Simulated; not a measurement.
# Atoms in LaCuSb₂

LaCuSb₂, tetragonal, space group P4/nmm (No. 129), with a = 4.323 Å and c = 10.013 Å. Cell and atoms were relaxed with LDA.

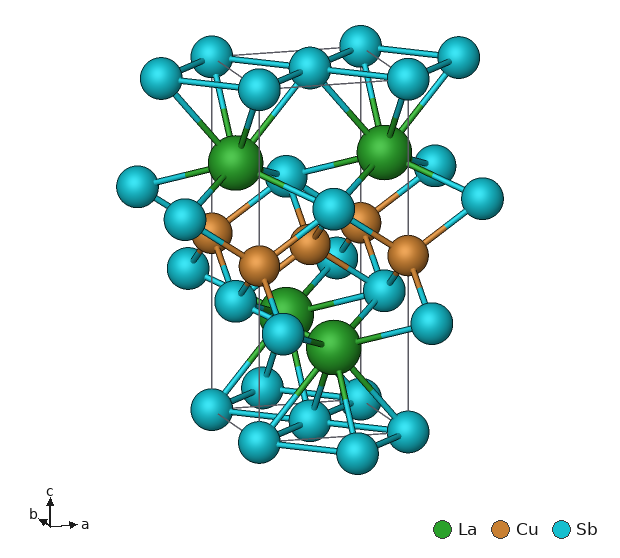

Thin lines mark the conventional cell. Atoms beyond the cell are drawn where they complete the neighbours of those inside.

**How many Sb atoms surround each La, and how far away?** Eight Sb, four at 3.21 Å and four at 3.34 Å.

**How many Sb atoms surround each Cu, and how are they arranged?** Four Sb, at the corners of a tetrahedron, 2.61 Å away.

Measured cost: 3.9 min on 4 threads of Arm Neoverse V1, shared host (cell relaxation, LDA, LaCuSb2, 8 atoms, k-mesh 12×12×6, cutoff 420 eV).
